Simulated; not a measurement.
# Geometry relaxation of H2

- system: H2
- method: RKS PBE0-D4/def2-TZVP

Figures and captions count atoms from 1; the log counts them from 0 in places.

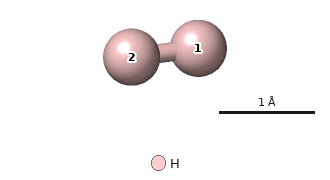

The starting structure (ball-and-stick view, seen at a tilt; atoms are numbered from 1 in the order of the input).

## Input
```yaml
crystal:
  periodic: [false, false, false]
  atoms:
    - {symbol: H, position_ang: [1.770566, 1.083552, 1.884053]}
    - {symbol: H, position_ang: [1.896786, 1.788045, 2.100338]}
basis:
  gaussian: {orbitals: def2-TZVP}
hamiltonian: {xc: pbe0, dispersion: d4}
relax: {f_tol: 0.005, max_steps: 200}
```

Launch command:
```bash
dft run in.yaml --threads 4 --pin off --events-out ev --progress --plain --max-ram 9574MiB
```

## The program's output
```
Functional definition: PBE0
  name "PBE0"
  cite "Adamo & Barone, J. Chem. Phys. 110, 6158 (1999) doi:10.1063/1.478522"
  cite "Perdew, Burke & Ernzerhof, Phys. Rev. Lett. 77, 3865 (1996) doi:10.1103/PhysRevLett.77.3865"
  parent pbe
  parameter a = 0.25
  parameter kappa = 0.804
  parameter beta = 0.06672455060314922
  exchange = (1 - a)*pbe_x(kappa = kappa, mu = beta*pi^2/3) + a*exact_x
  correlation = pbe_c(beta = beta)
88 factors; their error is unknown
mean field evaluation 1: about -31.7047 eV, gradient 5.0e0 eV
mean field evaluation 2: about -31.7888 eV, gradient 7.3e-1 eV
mean field evaluation 4: about -31.7886 eV, gradient 6.0e-2 eV
mean field evaluation 8: about -31.7886 eV, gradient 1.7e-5 eV
mean field -31.78860841 eV, -1.1682098119 hartree, gradient 1.7e-5 eV, S^2 0.000000; 0 other end points of the search recorded, 0 dependent functions left out
the calculation of the forces begins
reference -31.78862428 eV, -1.1682103952 hartree; 1, 1 occupied and 11, 11 virtual orbitals, 88 factors
relax step   1: F+E_penalty+E_count = -31.79021548 eV  Δ(F+E_penalty+E_count) = +0.000e0 eV  max|allowed force component| = 5.284e-2 eV/Å  Δτ_max = 0.0000 Å  (15 SCF iters, accepted)
these checks for a lower state are left out or cut short: starts, cluster_reference, orbital_swaps, neighbouring_geometries, increment
88 factors; their error is unknown
mean field evaluation 16: about -31.7887 eV, gradient 6.6e-6 eV
mean field -31.78865272 eV, -1.1682114404 hartree, gradient 6.6e-6 eV, S^2 0.000000; 0 other end points of the search recorded, 0 dependent functions left out
the calculation of the forces begins
reference -31.78866859 eV, -1.1682120234 hartree; 1, 1 occupied and 11, 11 virtual orbitals, 88 factors
relax step   2: F+E_penalty+E_count = -31.79025927 eV  Δ(F+E_penalty+E_count) = -4.380e-5 eV  max|allowed force component| = 1.233e-3 eV/Å  Δτ_max = 0.0008 Å  (14 SCF iters, accepted)
88 factors; their error is unknown
mean field -31.78865272 eV, -1.1682114404 hartree, gradient 6.6e-6 eV, S^2 0.000000; 1 other end points of the search recorded, 0 dependent functions left out
the calculation of the forces begins
reference -31.78866859 eV, -1.1682120234 hartree; 1, 1 occupied and 11, 11 virtual orbitals, 88 factors
Total energy: -31.79027514 eV, -1.1682710631 hartree
Atom 0 at     1.770695     1.084270     1.884273 Å, force     0.000221     0.001233     0.000379 eV/Å
Atom 1 at     1.896657     1.787327     2.100118 Å, force    -0.000221    -0.001233    -0.000379 eV/Å
Dipole moment:    -0.000000    -0.000000    -0.000000 e Å
```

## Trajectory as extended XYZ (Å, eV, eV/Å), 2 frames, from step=1 to step=2
```
2
Properties=species:S:1:pos:R:3:forces:R:3 step=1 energy=-31.79021
H     1.7706    1.0836    1.8841    0.0095   0.0528   0.0162
H     1.8968    1.7880    2.1003   -0.0095  -0.0528  -0.0162
2
Properties=species:S:1:pos:R:3:forces:R:3 step=2 energy=-31.79026
H     1.7707    1.0843    1.8843    0.0002   0.0012   0.0004
H     1.8967    1.7873    2.1001   -0.0002  -0.0012  -0.0004
```

## Summary

```json
{"quantity": "outcome", "value": "converged"}
{"quantity": "total energy", "value": "−31.7903 eV"}
{"quantity": "mean-field energy", "value": "−31.7887 eV"}
{"quantity": "dispersion energy", "value": "−0.0016 eV"}
{"quantity": "SCF solution under orbital rotations", "value": "stable"}
{"quantity": "largest force (length of the vector) at the end", "value": "0.001 eV/Å"}
{"quantity": "dipole moment", "value": "0.00 D"}
{"quantity": "hardware", "value": "4 threads of Arm Neoverse V2, 23 GiB of memory available, shared host"}
{"quantity": "peak memory", "value": "0.5 GiB"}
```

Time and hardware: the PBE0-D4/def2-TZVP relaxation behind this (2 atoms in its input) took 0.15 s of wall time on 4 threads of Arm Neoverse V2. The machine was shared, and the program was a development build.
